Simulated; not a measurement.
# Zn (Zinc) (P6_3/mmc): a series of runs

One crystal, Zn (Zinc), is run at these levels: PBEsol; tasks: relaxation of cell and atoms.

All numbers are computed with an electronic-structure code; they aren't measurements. Logs are shortened: lines on timing, memory, paths and dates and some standing lists are left out, and cuts for length are marked.

## 1. The crystal as given

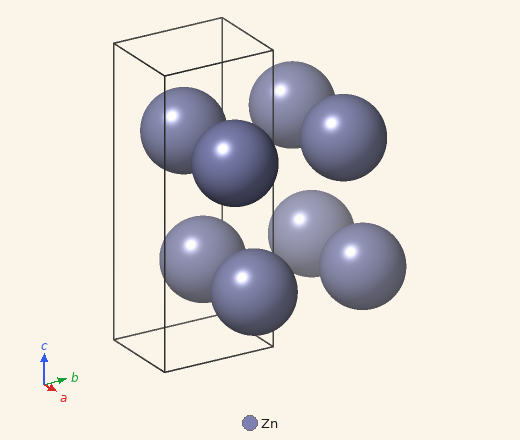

The structure, seen slightly off an axis (zinc blue).

## 2. Relaxation of cell and atoms, PBEsol, target pressure 10 GPa, at which the enthalpy is minimised

input.yaml reads:

```yaml
crystal:
  lattice:
    - [2.67, 0.0, 0.0]
    - [-1.335, 2.3122878281, 0.0]
    - [0.0, 0.0, 4.966]
  atoms:
    - { symbol: Zn, position: [0.6666666667, 0.3333333333, 0.75] }
    - { symbol: Zn, position: [0.3333333333, 0.6666666667, 0.25] }
kpoints:
  mp_grid: { grid: [11, 11, 6] }
scf:
  occupations: { method: fermi_dirac, width: 0.05 }
hamiltonian:
  xc: pbesol
  pseudopotentials: { kind: all_electron, lapw: { basis_error: 0.001 } }
output:
  forces: true
  stress: true
relax:
  f_tol: 0.02
  max_steps: 60
  cell: { p_target: 10 }
```

Potentials or basis: all-electron LAPW, scalar-relativistic.

Launch:

```
> dft run input.yaml --threads 1 --pin off --max-ram 3072MiB --backend cpu --events-out ev --progress --plain --runs-dir out
```

Log:

```text
Warning: RAYON_NUM_THREADS=1 ignored (pool sized by the plan → 1); use --threads N
The last accepted step is kept in <dir> (removed where the run ends without a failure and the disk answers)
LAPW: plane waves up to 8.634 Å⁻¹, error target 1.0e-3 eV per atom; small_component_spin mean_spin; Zn in spheres of 1.295 Å, 20 of its electrons in bands, Dirac shells [] (how accurate: hamiltonian.pseudopotentials.lapw.basis_error, Limitations)
Engine: dft, x86_64-unknown-linux-gnu
Pseudopotentials: kind: all_electron
Pseudopotential: Zn, LAPW, valence charge 20, lapw/all_electron/scalar/gaussian/Zn, Koelling and Harmon's equation, gaussian nucleus
Functional definition: PBEsol
  exchange = pbesol_x
  correlation = pbesol_c
Crystal: 2 atoms, lattice volume = 30.659 Å³
Basis set: ecut = 284.0374045836361 eV, 337 PW (Γ), exchange–correlation at level 2
Bands: 24, of which v1, the nominal top of the filled ones, is band 20 counted from 1 (19 counted from 0)
Symmetry: 24 space group operations
Space group: P63/mmc (ITA 194), of the structure as read, at distance tolerance 3.1e-5 Å
k-points: 64 of 726
Non-local potential: Zn, projectors of the file, none
Initial density: superposition of atomic densities (chi_scale 0.1, normalization cell)
Initial wavefunctions: plane waves of lowest kinetic energy (no species holds an atomic orbital)
Functional: x = pbesol(κ = 0.804, μ = 0.12345679012345678), c = pbesol(β = 0.046)
iter 1 solved again at ethr=2.41e-4 eV; its pass at ethr=1.00e-1 eV (dr2=9.62e-2 eV) is discarded
SCF iter   1: F=—  HF=-97670.028060 eV  |F-HF|=—  |Δ(HF+E_count)|=         —  Δρ=2.21e-2  dr2=9.65e-2  ethr=2.41e-4  ⟨swp⟩=2.9  Hψ=10028  notcnv=0
preconditioner: auto → Kerker (q_TF=auto, 2.852 Å⁻¹)  [metal: Δε(μ)=0.072 eV  Ē_g=12.296 eV  σ=0.050 eV  W_gap=0.33  n_scr=10 (ndim 8)  ℏωp=32.9 eV  f_vac=0.000  D(μ)=0.57/eV (n_scr^D=2)]
SCF iter   2: F=—  HF=-97669.903674 eV  |F-HF|=—  |Δ(HF+E_count)|=   1.24e-1  Δρ=8.47e-3  dr2=1.88e-2  ethr=2.41e-4  ⟨swp⟩=3.0  Hψ=5016  notcnv=0
SCF iter   3: F=—  HF=-97669.779832 eV  |F-HF|=—  |Δ(HF+E_count)|=   1.24e-1  Δρ=9.93e-3  dr2=2.36e-2  ethr=4.70e-5  ⟨swp⟩=3.0  Hψ=4816  notcnv=0
SCF iter   4: F=—  HF=-97669.771099 eV  |F-HF|=—  |Δ(HF+E_count)|=   8.73e-3  Δρ=4.02e-3  dr2=4.72e-3  ethr=4.70e-5  ⟨swp⟩=2.0  Hψ=4400  notcnv=0
iter 5 solved again at ethr=2.76e-7 eV; its pass at ethr=1.18e-5 eV (dr2=1.10e-4 eV) is discarded
SCF iter   5: F=—  HF=-97669.771584 eV  |F-HF|=—  |Δ(HF+E_count)|=   4.85e-4  Δρ=6.43e-4  dr2=1.10e-4  ethr=2.76e-7  ⟨swp⟩=2.0  Hψ=7546  notcnv=0
SCF iter   6: F=—  HF=-97669.771548 eV  |F-HF|=—  |Δ(HF+E_count)|=   3.58e-5  Δρ=1.35e-4  dr2=5.31e-6  ethr=2.75e-7  ⟨swp⟩=2.0  Hψ=4398  notcnv=0
SCF iter   7: F=—  HF=-97669.771546 eV  |F-HF|=—  |Δ(HF+E_count)|=   2.03e-6  Δρ=2.64e-5  dr2=2.82e-7  ethr=1.33e-8  ⟨swp⟩=2.0  Hψ=4398  notcnv=0
SCF iter   8: F=-97669.771546 eV  HF=-97669.771546 eV  |F-HF|=2.35e-8  |Δ(HF+E_count)|=   5.95e-8  Δρ=5.34e-6  dr2=8.81e-9  ethr=7.04e-10  ⟨swp⟩=2.0  Hψ=4398  notcnv=0
SCF 1 converged in 8 iterations: F = -97669.771546 eV  dr2 = 8.81e-9
relax step   1: F+E_penalty+E_count = -97669.77154622 eV  Δ(F+E_penalty+E_count) = +0.000e0 eV  max|allowed force component| = 2.544e-17 eV/Å  Δτ_max = 0.0000 Å  P = -5.621 GPa  Ω = 30.659 Å³  (8 SCF iters, accepted)
Crystal: 2 atoms, lattice volume = 27.455 Å³
Basis set: ecut = 305.7287050895842 eV, 337 PW (Γ), exchange–correlation at level 2
Initial density: handed on by an earlier stage of this run
Initial wavefunctions: those handed on with the density
iter 1 solved again at ethr=1.52e-6 eV; its pass at ethr=1.00e-1 eV (dr2=6.07e-4 eV) is discarded
SCF iter   1: F=—  HF=-97669.814091 eV  |F-HF|=—  |Δ(HF+E_count)|=         —  Δρ=1.47e-3  dr2=5.89e-4  ethr=1.52e-6  ⟨swp⟩=4.9  Hψ=9745  notcnv=0
preconditioner: auto → none  [insulator: Δε(μ)=0.168 eV  Ē_g=13.693 eV  σ=0.050 eV  W_gap=0.51  n_scr=10 (ndim 8)  ℏωp=34.7 eV  f_vac=0.000  D(μ)=0.37/eV (n_scr^D=2)  ε∞_Penn≈7.4]
SCF iter   2: F=—  HF=-97669.813405 eV  |F-HF|=—  |Δ(HF+E_count)|=   6.85e-4  Δρ=4.90e-4  dr2=6.31e-5  ethr=1.47e-6  ⟨swp⟩=3.0  Hψ=4805  notcnv=0
SCF iter   3: F=—  HF=-97669.812548 eV  |F-HF|=—  |Δ(HF+E_count)|=   8.57e-4  Δρ=3.97e-4  dr2=4.60e-5  ethr=1.58e-7  ⟨swp⟩=3.0  Hψ=4982  notcnv=0
iter 4 solved again at ethr=5.76e-10 eV; its pass at ethr=1.15e-7 eV (dr2=2.30e-7 eV) is discarded
SCF iter   4: F=—  HF=-97669.812520 eV  |F-HF|=—  |Δ(HF+E_count)|=   2.83e-5  Δρ=3.38e-5  dr2=2.26e-7  ethr=5.76e-10  ⟨swp⟩=2.6  Hψ=7567  notcnv=0
SCF iter   5: F=-97669.812520 eV  HF=-97669.812520 eV  |F-HF|=6.84e-10  |Δ(HF+E_count)|=   8.44e-8  Δρ=2.98e-6  dr2=1.32e-9  ethr=5.66e-10  ⟨swp⟩=2.0  Hψ=4353  notcnv=0
SCF 2 converged in 5 iterations: F = -97669.812520 eV  dr2 = 1.32e-9
relax step   2: F+E_penalty+E_count = -97669.81252000 eV  Δ(F+E_penalty+E_count) = -4.097e-2 eV  max|allowed force component| = 2.313e-17 eV/Å  Δτ_max = 0.0000 Å  P = +3.043 GPa  Ω = 27.455 Å³  (5 SCF iters, accepted)
Crystal: 2 atoms, lattice volume = 25.460 Å³
Basis set: ecut = 321.49918661289075 eV, 337 PW (Γ), exchange–correlation at level 2
iter 1 solved again at ethr=7.67e-6 eV; its pass at ethr=1.00e-1 eV (dr2=3.07e-3 eV) is discarded
SCF iter   1: F=—  HF=-97669.746360 eV  |F-HF|=—  |Δ(HF+E_count)|=         —  Δρ=3.36e-3  dr2=3.06e-3  ethr=7.67e-6  ⟨swp⟩=4.3  Hψ=9514  notcnv=0
preconditioner: auto → Kerker (q_TF=auto, 2.942 Å⁻¹)  [metal: Δε(μ)=0.055 eV  Ē_g=14.279 eV  σ=0.050 eV  W_gap=0.26  n_scr=10 (ndim 8)  ℏωp=36.1 eV  f_vac=0.000  D(μ)=0.58/eV (n_scr^D=2)]
SCF iter   2: F=—  HF=-97669.745462 eV  |F-HF|=—  |Δ(HF+E_count)|=   8.98e-4  Δρ=2.21e-3  dr2=1.39e-3  ethr=7.64e-6  ⟨swp⟩=2.0  Hψ=4334  notcnv=0
SCF iter   3: F=—  HF=-97669.745003 eV  |F-HF|=—  |Δ(HF+E_count)|=   4.58e-4  Δρ=1.79e-3  dr2=9.09e-4  ethr=3.49e-6  ⟨swp⟩=2.0  Hψ=4334  notcnv=0
SCF iter   4: F=—  HF=-97669.744735 eV  |F-HF|=—  |Δ(HF+E_count)|=   2.69e-4  Δρ=8.74e-4  dr2=2.20e-4  ethr=2.27e-6  ⟨swp⟩=2.0  Hψ=4334  notcnv=0
iter 5 solved again at ethr=2.37e-8 eV; its pass at ethr=5.49e-7 eV (dr2=9.49e-6 eV) is discarded
SCF iter   5: F=—  HF=-97669.744668 eV  |F-HF|=—  |Δ(HF+E_count)|=   6.70e-5  Δρ=1.81e-4  dr2=9.49e-6  ethr=2.37e-8  ⟨swp⟩=2.0  Hψ=7480  notcnv=0
SCF iter   6: F=—  HF=-97669.744665 eV  |F-HF|=—  |Δ(HF+E_count)|=   2.78e-6  Δρ=2.23e-5  dr2=1.36e-7  ethr=2.37e-8  ⟨swp⟩=2.0  Hψ=4334  notcnv=0
SCF iter   7: F=-97669.744665 eV  HF=-97669.744665 eV  |F-HF|=1.60e-10  |Δ(HF+E_count)|=   2.42e-8  Δρ=3.58e-6  dr2=3.20e-9  ethr=3.39e-10  ⟨swp⟩=2.2  Hψ=4351  notcnv=0
SCF 3 converged in 7 iterations: F = -97669.744665 eV  dr2 = 3.20e-9
relax step   3: F+E_penalty+E_count = -97669.74466485 eV  Δ(F+E_penalty+E_count) = +6.786e-2 eV  max|allowed force component| = 7.633e-17 eV/Å  Δτ_max = 0.0000 Å  P = +11.337 GPa  Ω = 25.460 Å³  (7 SCF iters, accepted)
Crystal: 2 atoms, lattice volume = 25.205 Å³
[... 29 lines left out ...]
SCF iter   2: F=—  HF=-97669.775408 eV  |F-HF|=—  |Δ(HF+E_count)|=   6.06e-6  Δρ=2.48e-4  dr2=1.64e-5  ethr=2.87e-8  ⟨swp⟩=2.0  Hψ=4331  notcnv=0
SCF iter   3: F=—  HF=-97669.775407 eV  |F-HF|=—  |Δ(HF+E_count)|=   4.20e-7  Δρ=7.74e-5  dr2=1.55e-6  ethr=2.87e-8  ⟨swp⟩=2.0  Hψ=4331  notcnv=0
SCF iter   4: F=—  HF=-97669.775402 eV  |F-HF|=—  |Δ(HF+E_count)|=   4.88e-6  Δρ=3.92e-5  dr2=3.97e-7  ethr=3.87e-9  ⟨swp⟩=2.2  Hψ=4353  notcnv=0
iter 5 solved again at ethr=4.29e-12 eV; its pass at ethr=9.92e-10 eV (dr2=1.72e-9 eV) is discarded
SCF iter   5: F=-97669.775402 eV  HF=-97669.775402 eV  |F-HF|=4.07e-10  |Δ(HF+E_count)|=   5.16e-8  Δρ=3.14e-6  dr2=1.70e-9  ethr=4.29e-12  ⟨swp⟩=2.4  Hψ=7514  notcnv=0
SCF 6 converged in 5 iterations: F = -97669.775402 eV  dr2 = 1.70e-9
relax step   6: F+E_penalty+E_count = -97669.77540217 eV  Δ(F+E_penalty+E_count) = -3.772e-3 eV  max|allowed force component| = 4.163e-17 eV/Å  Δτ_max = 0.0000 Å  P = +9.898 GPa  Ω = 25.623 Å³  (5 SCF iters, accepted)
Crystal: 2 atoms, lattice volume = 25.608 Å³
Basis set: ecut = 320.2604138924126 eV, 337 PW (Γ), exchange–correlation at level 2
iter 1 solved again at ethr=1.97e-9 eV; its pass at ethr=1.00e-1 eV (dr2=7.86e-7 eV) is discarded
SCF iter   1: F=—  HF=-97669.774471 eV  |F-HF|=—  |Δ(HF+E_count)|=         —  Δρ=1.10e-4  dr2=3.15e-6  ethr=1.97e-9  ⟨swp⟩=5.2  Hψ=9969  notcnv=0
preconditioner: auto → Kerker (q_TF=auto, 2.939 Å⁻¹)  [metal: Δε(μ)=0.056 eV  Ē_g=14.167 eV  σ=0.050 eV  W_gap=0.27  n_scr=10 (ndim 8)  ℏωp=35.9 eV  f_vac=0.000  D(μ)=0.38/eV (n_scr^D=2)]
SCF iter   2: F=—  HF=-97669.774471 eV  |F-HF|=—  |Δ(HF+E_count)|=   6.06e-7  Δρ=7.63e-5  dr2=1.55e-6  ethr=1.97e-9  ⟨swp⟩=2.0  Hψ=4331  notcnv=0
SCF iter   3: F=—  HF=-97669.774471 eV  |F-HF|=—  |Δ(HF+E_count)|=   2.08e-7  Δρ=2.04e-5  dr2=1.08e-7  ethr=1.97e-9  ⟨swp⟩=2.2  Hψ=4344  notcnv=0
SCF iter   4: F=-97669.774470 eV  HF=-97669.774470 eV  |F-HF|=2.13e-8  |Δ(HF+E_count)|=   2.89e-7  Δρ=1.17e-5  dr2=3.52e-8  ethr=2.71e-10  ⟨swp⟩=2.2  Hψ=4345  notcnv=0
SCF 7 converged in 4 iterations: F = -97669.774470 eV  dr2 = 3.52e-8
relax step   7: F+E_penalty+E_count = -97669.77447028 eV  Δ(F+E_penalty+E_count) = +9.319e-4 eV  max|allowed force component| = 5.782e-17 eV/Å  Δτ_max = 0.0000 Å  P = +9.999 GPa  Ω = 25.608 Å³  (4 SCF iters, accepted)
iter 1 solved again at ethr=1.28e-10 eV; its pass at ethr=1.00e-1 eV (dr2=5.12e-8 eV) is discarded
SCF iter   1: F=—  HF=-97669.774613 eV  |F-HF|=—  |Δ(HF+E_count)|=         —  Δρ=1.94e-5  dr2=3.67e-8  ethr=1.28e-10  ⟨swp⟩=5.0  Hψ=11223  notcnv=0  reapply=7
SCF iter   2: F=-97669.774613 eV  HF=-97669.774613 eV  |F-HF|=2.10e-8  |Δ(HF+E_count)|=   7.50e-8  Δρ=1.14e-5  dr2=1.83e-8  ethr=9.18e-11  ⟨swp⟩=2.0  Hψ=4331  notcnv=0
SCF 8 converged in 2 iterations: F = -97669.774613 eV  dr2 = 1.83e-8
relax step   8: F+E_penalty+E_count = -97669.77461309 eV  Δ(F+E_penalty+E_count) = -1.428e-4 eV  max|allowed force component| = 6.245e-17 eV/Å  Δτ_max = 0.0000 Å  P = +9.997 GPa  Ω = 25.608 Å³  stress off target by 5.13e-3 GPa  SCF on the basis re-selected at this cell (its energy is not comparable with the rows above)  (2 SCF iters)
basis re-selected at this cell: Δ(F+E_penalty+E_count) = -1.428e-4 eV, ΔP = -0.002 GPa vs the last step (what re-selecting the basis moved, after the strain that the cell walked since its last selection, with what the two solves' SCF thresholds leave and, on support functions, any second-order correction that the steps lacked; it is no measure of the basis error at this ecutwfc). This SCF's stress stands 5.13e-3 GPa from its target on what of the cell is left free (relax.cell.stress_tol is 5.00e-2 GPa) and its largest allowed force component is 6.25e-17 eV/Å (relax.f_tol is 2.00e-2 eV/Å): within both
SCF converged after 2 iterations
Free energy (F): -97669.774613 eV
Harris-Foulkes:  -97669.774613 eV  (|F-HF|=2.10e-8)
Internal energy: -97669.771807 eV  (E = F + TS)
E sigma→0 (E₀):  -97669.773210 eV
Entropy (-TS):   -0.002806 eV (-1.403 meV/atom)
Fermi energy:    17.357776 eV
--- Per-component energies (eV) ---
  E_band       = -972.992568
  E_kinetic    = 99461.395736
  E_xc         = -3824.435924
  E_electrostatic = -193306.731619  (all electrons and nuclei)
  E_smearing   = -0.002806  (= −TS)
  E_closure    = 0.000000  (closes the sum)
  E_atoms      = -97666.664271  (free atoms, spherical and without spin; not in F)
  Σ components = -97669.774613   (vs F -97669.774613, Δ=0.00e0)
  Basis errors (estimates in eV, not in F): energy 3.3e-4 per atom: plane waves 3.2e-4 (1.7e-4 summed), levels above the bands 2.5e-29, relativity 1.1e-8, radial functions 4.6e-6, core shells 2.5e-11; eigenvalues (radial functions only) 1.9e-5; not estimated: angular momenta, meshes, grids; target (lapw.basis_error) 1.0e-3; muffin-tin radii Zn 1.220 Å
--- Forces (eV/Å), atoms counted from 1 ---
  atom   1  Zn     0.00000000    -0.00000000    -0.00000000
  atom   2  Zn     0.00000000     0.00000000     0.00000000
  max |Σ_I F_I| component: 9.25e-18 eV/Å
--- Stress (GPa, compression-positive) ---
        9.994872       0.000000      -0.000000
        0.000000       9.994872       0.000000
       -0.000000       0.000000      10.002051
  P = ⅓ Tr σ = 9.9973 GPa (99.973 kbar)
--- Relaxed structure (7 steps of the walk, 7 accepted, 1 SCFs on fresh bases) ---
  F+E_penalty+E_count = -97669.77461309 eV   max|allowed force component| = 6.245e-17 eV/Å   (the final SCF, on the basis selected at the relaxed cell)
  cell:  # Å, volume = 25.6076 Å³
    - [2.6139994943288687, 4.788596762443218e-33, 2.7382969334914762e-33]
    - [-1.3069997471644343, 2.263789967568477, -2.128007573148505e-33]
    - [5.5004693548577904e-33, -2.4446530466034625e-33, 4.327396126526362]
  atoms:
    - { symbol: Zn, position: [0.6666666666666666, 0.3333333333333333, 0.75] }
    - { symbol: Zn, position: [0.3333333333333333, 0.6666666666666666, 0.25] }
```

Run time: 84 s. Hardware: 1 thread of AMD EPYC (Zen 3), shared host; peak memory 0.38 GiB.

Results:

```
Free energy                                            : -97669.7746 eV
Relaxed volume                                         : 12.80 Å³/atom
Relaxed cell                                           : a = 2.614 Å, b = 2.614 Å, c = 4.327 Å, α = 90.00°, β = 90.00°, γ = 120.00°
Space group after relaxing                             : P6_3/mmc (No. 194)
Energy change on relaxing (the enthalpy is what falls) : -1.5 meV/atom
Ionic steps                                            : 8
Pressure after relaxing                                : 10.0 GPa
```

The path:
```csv
step,energy change (eV),largest force (eV/Å),volume (Å³)
1,0.0000,0.0000,30.66
2,-0.0410,0.0000,27.45
3,0.0269,0.0000,25.46
4,0.0299,0.0000,25.20
5,-0.0001,0.0000,25.57
6,-0.0039,0.0000,25.62
7,-0.0029,0.0000,25.61
8,-0.0031,0.0000,25.61
```

Final structure:
```yaml
crystal:
  lattice:
    - [2.61400, 0.00000, 0.00000]
    - [-1.30700, 2.26379, 0.00000]
    - [0.00000, 0.00000, 4.32740]
  atoms:
    - { symbol: Zn, position: [0.66667, 0.33333, 0.75000] }
    - { symbol: Zn, position: [0.33333, 0.66667, 0.25000] }
```

Caveat: the volume moved by over 15 %.

(Part 1 of 2 ends here.)
